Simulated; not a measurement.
# Electron–phonon coupling in LuPd₃

LuPd₃ in the cubic space group Pm3̄m, with a = 4.018 Å. Computed with PBEsol: phonons by linear response on 3 × 3 × 3 wavevectors and couplings interpolated to a 20 × 20 × 20 mesh, at the computed lattice constants.

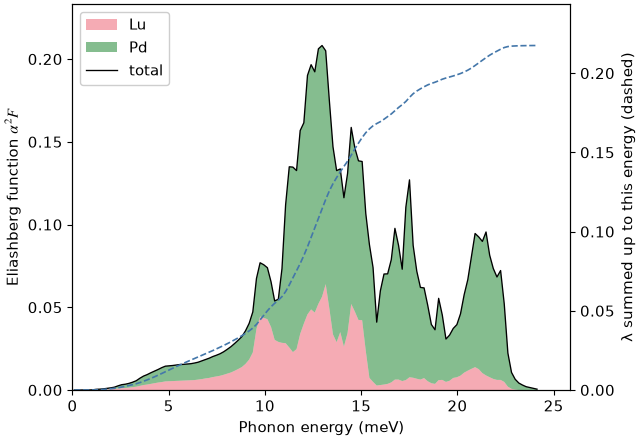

α²F counts the phonons at each energy, weighted by how strongly they scatter electrons at the Fermi level; λ is twice the integral of α²F(ω)/ω. The dashed line ends at λ = 0.22. Phonons under 12.8 meV supply half of it. Pd accounts for 73 % of λ. The logarithmic mean of the phonon energies, weighted by the coupling, is 11.9 meV. Halving the mesh of the coupling within this run changes λ by 3 %, so it is settled no better than that.

The run (DFPT phonons and electron-phonon coupling, PBEsol, LuPd3, 4 atoms, k-mesh 12×12×12, cutoff 420 eV, q-mesh 3×3×3, dense mesh 20×20×20) took 64 s on 1 × NVIDIA GB200 (shared by up to 2 runs) with 16 threads of Arm Neoverse V2, shared host.
